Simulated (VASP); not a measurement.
# Where the states of BaCd₂As₂ lie

BaCd₂As₂ (space group P3̄m1, No. 164), a = 4.514 Å and c = 7.641 Å. Calculated in VASP with the AM05 functional (7 × 7 × 4 k-points). The cell was relaxed with AM05. Zero is the top of the valence band.

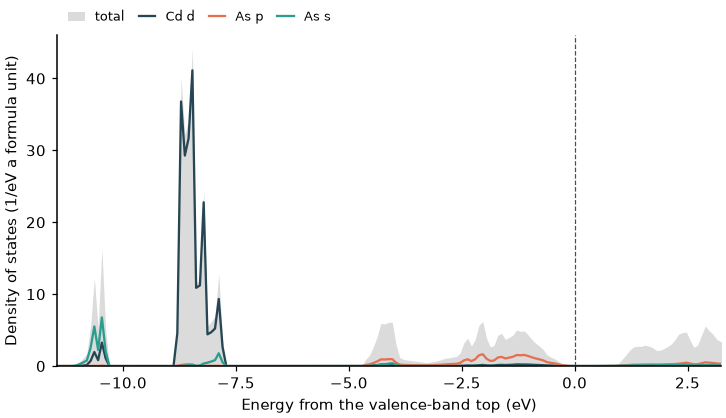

On the mesh of the run the filled and the empty states are 0.25 eV apart. From about −4.6 eV up to zero the filled states follow one another without a break and hold 12 electrons a formula unit. Below them, between −8.8 and −7.8 eV, lie states for 20 electrons: mostly Cd d (about 90 %). AM05 puts such filled d levels too high, by one to three eV. The next group, from −11.0 to −10.4 eV, holds 4 electrons: mainly As s (about 45 %). The run's other 8 electrons a formula unit lie deeper. Gaps from AM05 tend to fall short of measured ones. Just above the gap the states are so sparse that the curve seems empty up to about 1.0 eV. Shares are parts of the total, and like the curves by orbital they count only what lies inside spheres round the atoms. Spin–orbit coupling isn't included.

Measured cost: 22 s on 4 MPI ranks of Intel Xeon 6975P-C (Granite Rapids), shared host (VASP, SCF and DOS, AM05, BaCd2As2, 5 atoms, k-mesh 7×7×4, cutoff 400 eV).
